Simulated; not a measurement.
# C₂H₈O₂Sn: one molecule under many settings, part 2 of 2

Gaussian basis; the settings change from run to run.

## 7. B3LYP5/def2-TZVP

in.yaml

```yaml
crystal:
  periodic: [false, false, false]
  atoms:
    - {symbol: C, position_ang: [-1.295578, 0.449998, 1.676445]}
    - {symbol: O, position_ang: [-0.424278, 1.236242, 0.901486]}
    - {symbol: Sn, position_ang: [1.303292, 0.502220, 0.336327]}
    - {symbol: O, position_ang: [0.898560, -1.058858, -0.778105]}
    - {symbol: C, position_ang: [0.164229, -0.895349, -1.966361]}
    - {symbol: H, position_ang: [-1.621176, -0.456168, 1.149532]}
    - {symbol: H, position_ang: [-0.847399, 0.142468, 2.631806]}
    - {symbol: H, position_ang: [-2.184374, 1.046022, 1.903111]}
    - {symbol: H, position_ang: [1.998517, 1.742051, -0.596156]}
    - {symbol: H, position_ang: [2.145963, -0.141008, 1.665314]}
    - {symbol: H, position_ang: [0.062791, -1.874422, -2.443538]}
    - {symbol: H, position_ang: [0.663930, -0.225982, -2.680764]}
    - {symbol: H, position_ang: [-0.844077, -0.501814, -1.783999]}
basis:
  gaussian: {orbitals: def2-TZVP}
hamiltonian: {xc: {name: B3LYP5}}
output: {forces: true}
```

The run is started by

```console
dft run in.yaml --threads 4 --pin off --events-out ev --progress --plain --max-ram 11315MiB
```

Log:

```text
Functional definition: B3LYP5
  name "B3LYP5"
  cite "Stephens, Devlin, Chabalowski & Frisch, J. Phys. Chem. 98, 11623 (1994) doi:10.1021/j100096a001"
  cite "Becke, Phys. Rev. A 38, 3098 (1988) doi:10.1103/PhysRevA.38.3098"
  cite "Lee, Yang & Parr, Phys. Rev. B 37, 785 (1988) doi:10.1103/PhysRevB.37.785"
  cite "Vosko, Wilk & Nusair, Can. J. Phys. 58, 1200 (1980) doi:10.1139/p80-159"
  parameter a0 = 0.2
  parameter ax = 0.72
  parameter ac = 0.81
  exchange = (1 - a0 - ax)*slater_x + ax*b88_x + a0*exact_x
  correlation = (1 - ac)*vwn5_c + ac*lyp_c
1446 factors; their error is unknown
mean field evaluation 1: about -12115.3997 eV, gradient 8.3e1 eV
mean field evaluation 2: about -12063.1092 eV, gradient 1.8e2 eV
mean field evaluation 4: about -12128.4254 eV, gradient 1.1e1 eV
mean field evaluation 8: about -12128.6972 eV, gradient 4.4e-1 eV
mean field evaluation 16: about -12128.6974 eV, gradient 2.5e-5 eV
mean field -12128.69743253 eV, -445.7214095191 hartree, gradient 2.5e-5 eV, S^2 0.000000; 0 other end points of the search recorded, 0 dependent functions left out
the calculation of the forces begins
reference -12128.69775797 eV, -445.7214214789 hartree; 29, 29 occupied and 193, 193 virtual orbitals, 1446 factors
Total energy: -12128.69775797 eV, -445.7214214789 hartree
Atom 0 at    -1.295578     0.449998     1.676445 Å, force    -0.294488    -0.164831     0.222724 eV/Å
Atom 1 at    -0.424278     1.236242     0.901486 Å, force    -0.061581     0.276633    -0.074053 eV/Å
Atom 2 at     1.303292     0.502220     0.336327 Å, force     0.373167     0.144682     0.096005 eV/Å
Atom 3 at     0.898560    -1.058858    -0.778105 Å, force     0.105153    -0.259659     0.085428 eV/Å
Atom 4 at     0.164229    -0.895349    -1.966361 Å, force    -0.200360    -0.026951    -0.349973 eV/Å
Atom 5 at    -1.621176    -0.456168     1.149532 Å, force    -0.004851     0.015204     0.017431 eV/Å
Atom 6 at    -0.847399     0.142468     2.631806 Å, force    -0.011256     0.002413    -0.005323 eV/Å
Atom 7 at    -2.184374     1.046022     1.903111 Å, force     0.002504    -0.011164     0.003734 eV/Å
Atom 8 at     1.998517     1.742051    -0.596156 Å, force     0.039424     0.067801    -0.043744 eV/Å
Atom 9 at     2.145963    -0.141008     1.665314 Å, force     0.050114    -0.033162     0.066672 eV/Å
Atom 10 at     0.062791    -1.874422    -2.443538 Å, force    -0.003639     0.010566    -0.004329 eV/Å
Atom 11 at     0.663930    -0.225982    -2.680764 Å, force    -0.008058    -0.009635     0.000451 eV/Å
Atom 12 at    -0.844077    -0.501814    -1.783999 Å, force     0.013870    -0.011898    -0.015023 eV/Å
Dipole moment:     0.116119     0.045067     0.029940 e Å
```

Run time: 2.8 s. Hardware: 4 threads of Intel Xeon Platinum 8488C, shared host; peak memory 0.64 GiB.

Largest force 0.412 eV/Å, dipole 0.62 D.

## 8. HSE06/def2-TZVP

This run has charge -1, multiplicity 2, the search for lower states set to full.

Changes to in.yaml since step 7:

```diff
@@ -18,3 +18,6 @@
   gaussian: {orbitals: def2-TZVP}
-hamiltonian: {xc: {name: B3LYP5}}
+total_charge: -1
+magnetization: {spin_polarized: true, initial_magnetization: 1}
+hamiltonian: {xc: {name: HSE06}}
+scf: {lower_state_search: full}
 output: {forces: true}
```

Launched as before.

Log:

```text
Functional definition: HSE06
  name "HSE06"
  cite "Heyd, Scuseria & Ernzerhof, J. Chem. Phys. 118, 8207 (2003) doi:10.1063/1.1564060"
  cite "Krukau, Vydrov, Izmaylov & Scuseria, J. Chem. Phys. 125, 224106 (2006) doi:10.1063/1.2404663"
  cite "Heyd & Scuseria, J. Chem. Phys. 120, 7274 (2004) doi:10.1063/1.1668634"
  cite "Ernzerhof & Perdew, J. Chem. Phys. 109, 3313 (1998) doi:10.1063/1.476928"
  cite "Perdew, Burke & Ernzerhof, Phys. Rev. Lett. 77, 3865 (1996) doi:10.1103/PhysRevLett.77.3865"
  parent pbe
  parameter a = 0.25
  parameter omega = 0.11/bohr
  # The whole range is PBE's own exchange, as in plane waves. The composition of these papers is wPBEh.
  exchange = pbe_x - a*pbe_x_sr(omega) + a*exact_x_sr(omega)
  correlation = pbe_c
1475 factors; their error is unknown
110 factors; integrals over basis functions are off by at most 3.3e-7 eV
mean field evaluation 1: about -12118.2985 eV, gradient 3.4e1 eV
mean field evaluation 2: about -12111.2278 eV, gradient 5.5e1 eV
mean field evaluation 4: about -12123.4538 eV, gradient 2.8e0 eV
mean field evaluation 8: about -12123.4934 eV, gradient 1.7e-1 eV
mean field evaluation 16: about -12123.5675 eV, gradient 1.0e-3 eV
mean field evaluation 32: about -12123.6668 eV, gradient 9.8e-2 eV
mean field evaluation 64: about -12123.5811 eV, gradient 7.0e-2 eV
mean field evaluation 96: about -12068.3372 eV, gradient 9.6e1 eV
mean field evaluation 128: about -12123.5675 eV, gradient 5.7e-5 eV
mean field evaluation 160: about -12123.5675 eV, gradient 9.7e-4 eV
mean field evaluation 192: about -12123.5675 eV, gradient 6.1e-4 eV
mean field -12123.66646673 eV, -445.5365249361 hartree, gradient 4.3e-6 eV, S^2 0.751805; 13 other end points of the search recorded, 0 dependent functions left out
the calculation of the forces begins
reference -12123.66652770 eV, -445.5365271765 hartree; 30, 29 occupied and 192, 193 virtual orbitals, 1475 factors
Total energy: -12123.66652770 eV, -445.5365271765 hartree
Atom 0 at    -1.295578     0.449998     1.676445 Å, force     0.245661     0.375523    -0.456894 eV/Å
Atom 1 at    -0.424278     1.236242     0.901486 Å, force    -1.623341    -0.243174     0.164784 eV/Å
Atom 2 at     1.303292     0.502220     0.336327 Å, force     2.517185     0.973903     0.646608 eV/Å
Atom 3 at     0.898560    -1.058858    -0.778105 Å, force    -1.131109    -0.823894    -0.873271 eV/Å
Atom 4 at     0.164229    -0.895349    -1.966361 Å, force     0.204365    -0.200562     0.573157 eV/Å
Atom 5 at    -1.621176    -0.456168     1.149532 Å, force    -0.078107    -0.128043    -0.005881 eV/Å
Atom 6 at    -0.847399     0.142468     2.631806 Å, force     0.111142    -0.027676     0.136861 eV/Å
Atom 7 at    -2.184374     1.046022     1.903111 Å, force    -0.150502     0.007809     0.090009 eV/Å
Atom 8 at     1.998517     1.742051    -0.596156 Å, force    -0.049994     0.105028    -0.008117 eV/Å
Atom 9 at     2.145963    -0.141008     1.665314 Å, force     0.030956    -0.111463     0.003948 eV/Å
Atom 10 at     0.062791    -1.874422    -2.443538 Å, force    -0.054221    -0.087418    -0.142725 eV/Å
Atom 11 at     0.663930    -0.225982    -2.680764 Å, force     0.111868     0.113975    -0.079874 eV/Å
Atom 12 at    -0.844077    -0.501814    -1.783999 Å, force    -0.133903     0.045992    -0.048606 eV/Å
Dipole moment:    -0.603601    -0.233616    -0.154930 e Å
```

It took 43 s on 4 threads of Intel Xeon Platinum 8488C, shared host; peak memory 1.2 GiB.

Largest force 2.775 eV/Å, ⟨S²⟩ 0.752.

## 9. PBEsol/def2-TZVPD

Changes to in.yaml since step 8:

```diff
@@ -17,7 +17,4 @@
 basis:
-  gaussian: {orbitals: def2-TZVP}
-total_charge: -1
-magnetization: {spin_polarized: true, initial_magnetization: 1}
-hamiltonian: {xc: {name: HSE06}}
-scf: {lower_state_search: full}
+  gaussian: {orbitals: def2-TZVPD}
+hamiltonian: {xc: {name: PBEsol}}
 output: {forces: true}
```

The command is unchanged.

Log:

```text
Functional definition: PBEsol
  name "PBEsol"
  cite "Perdew et al., Phys. Rev. Lett. 100, 136406 (2008) doi:10.1103/PhysRevLett.100.136406"
  cite "Perdew, Burke & Ernzerhof, Phys. Rev. Lett. 77, 3865 (1996) doi:10.1103/PhysRevLett.77.3865"
  parent pbesol
  exchange = pbesol_x
  correlation = pbesol_c
1528 factors; their error is unknown
mean field evaluation 1: about -12078.1344 eV, gradient 9.1e1 eV
mean field evaluation 2: about -11870.4898 eV, gradient 2.7e2 eV
mean field evaluation 4: about -12094.1637 eV, gradient 2.1e1 eV
mean field evaluation 8: about -12094.9767 eV, gradient 2.4e-1 eV
mean field evaluation 16: about -12094.9346 eV, gradient 6.7e-4 eV
mean field -12094.93460909 eV, -444.4806486430 hartree, gradient 1.2e-5 eV, S^2 0.000000; 0 other end points of the search recorded, 0 dependent functions left out
the calculation of the forces begins
reference -12094.93467452 eV, -444.4806510473 hartree; 29, 29 occupied and 253, 253 virtual orbitals, 1528 factors
Total energy: -12094.93467452 eV, -444.4806510473 hartree
Atom 0 at    -1.295578     0.449998     1.676445 Å, force     0.128161    -0.015021    -0.054351 eV/Å
Atom 1 at    -0.424278     1.236242     0.901486 Å, force    -0.109110     0.366736    -0.101598 eV/Å
Atom 2 at     1.303292     0.502220     0.336327 Å, force     0.199513     0.077349     0.051237 eV/Å
Atom 3 at     0.898560    -1.058858    -0.778105 Å, force     0.120269    -0.362372     0.104634 eV/Å
Atom 4 at     0.164229    -0.895349    -1.966361 Å, force     0.050288     0.084357     0.100231 eV/Å
Atom 5 at    -1.621176    -0.456168     1.149532 Å, force    -0.119131    -0.294831    -0.153946 eV/Å
Atom 6 at    -0.847399     0.142468     2.631806 Å, force     0.129184    -0.104449     0.314993 eV/Å
Atom 7 at    -2.184374     1.046022     1.903111 Å, force    -0.284664     0.201831     0.068206 eV/Å
Atom 8 at     1.998517     1.742051    -0.596156 Å, force     0.031008     0.121204    -0.087130 eV/Å
Atom 9 at     2.145963    -0.141008     1.665314 Å, force     0.060264    -0.085846     0.110600 eV/Å
Atom 10 at     0.062791    -1.874422    -2.443538 Å, force    -0.027244    -0.322590    -0.147264 eV/Å
Atom 11 at     0.663930    -0.225982    -2.680764 Å, force     0.150731     0.211333    -0.243866 eV/Å
Atom 12 at    -0.844077    -0.501814    -1.783999 Å, force    -0.329269     0.122299     0.038255 eV/Å
Dipole moment:     0.111870     0.043422     0.028867 e Å
```

Run time: 2.6 s. Hardware: 4 threads of Intel Xeon Platinum 8488C, shared host; peak memory 0.43 GiB.

Largest force 0.396 eV/Å, dipole 0.59 D.

## 10. All runs side by side

```
             level  charge  multiplicity              geometry  functions  energy (eV)   time
 B3LYP5/def2-TZVPP       0             1  shaken, point charge        286   -12119.537   20 s
wB97X-V/def2-TZVPD       0             1                shaken        282   -12122.161   47 s
   BLYP/def2-mTZVP       0             1                shaken        146   -12127.580  1.2 s
wB97X/ANO-RCC-VTZP       0             1               relaxed        300  -174380.974   43 s
  wB97X/def2-TZVPP       1             2               relaxed        286   -12122.095  2 min
  B3LYP5/def2-TZVP       0             1               relaxed        222   -12128.698  2.8 s
   HSE06/def2-TZVP      -1             2               relaxed        222   -12123.667   43 s
 PBEsol/def2-TZVPD       0             1               relaxed        282   -12094.935  2.6 s
```

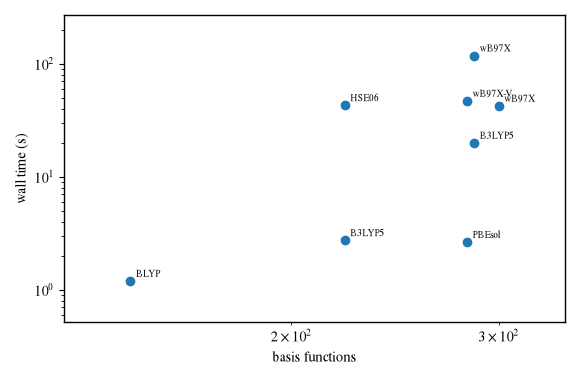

Wall time against the number of basis functions (shared host).

## 11. Summary of results

This closing draws on all 2 parts.

| quantity | value |
| --- | --- |
| runs | 8 |
| quickest | BLYP/def2-mTZVP, 1.2 s |
| slowest | wB97X/def2-TZVPP, 2 min |
| spread of total energies, same state and geometry | 162286.0 eV |
| dipole, same state and geometry | 0.59 to 0.72 D |

wB97X/def2-TZVPP took 99 times as long as BLYP/def2-mTZVP. The jobs differ in tasks and options as well as level. Total energies at one charge and spin differ by 162286 eV between levels, so only differences within one level mean anything. Some of these runs are scalar-relativistic and others not, which shifts the totals of all-electron atoms past neon by several eV an atom and more; core potentials, where a basis has them, take the core out of the total altogether. At the PBE0-D4/def2-TZVP geometry and in the same state, the sound runs without point charges leave forces up to 0.41 eV/Å (B3LYP5/def2-TZVP), against 17.2 eV/Å where the atoms were moved. At that geometry and state the dipole changes by 22 % between the lowest and highest value.
